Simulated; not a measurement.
# Pd₃S seen along its three axes

Pd₃S in the orthorhombic space group Cmcm, a = 7.365 Å, b = 5.356 Å and c = 6.414 Å. Cell and atoms were relaxed with r²SCAN.

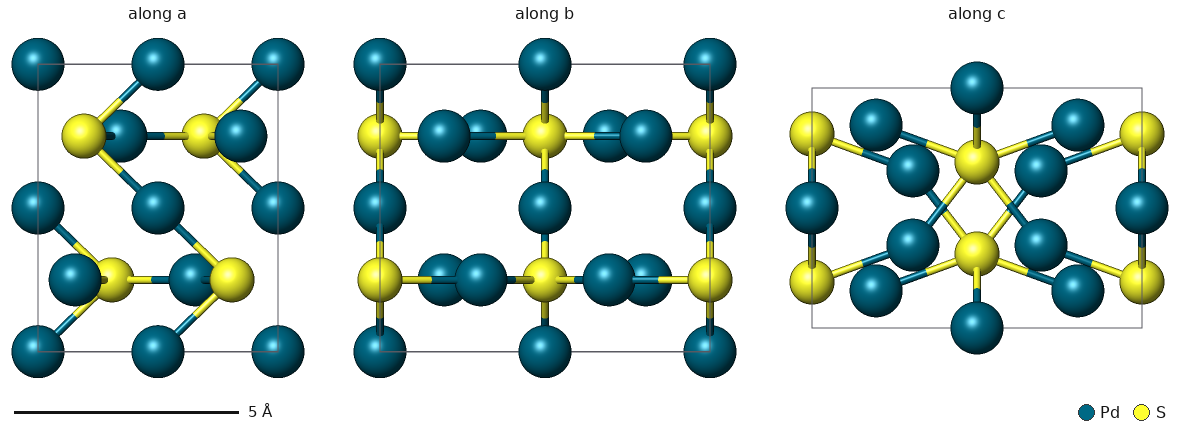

All three outlines are rectangles: b and c (5.36 by 6.41 Å) down a, a and c (7.37 by 6.41 Å) down b and a and b (7.37 by 5.36 Å) down c.

Atoms that lie behind one another merge in such a view: the 26 balls drawn show at 17 places down a, 23 places down b and 18 places down c.

The structure is taken as given: this run doesn't tell whether it is the form that the compound takes at room conditions.

The run (cell relaxation, r2SCAN, Pd3S, 8 atoms, k-mesh 9×9×6, cutoff 500 eV) took 56 s on 4 threads of Intel Xeon Platinum 8375C at 2.90GHz (Ice Lake), shared host.
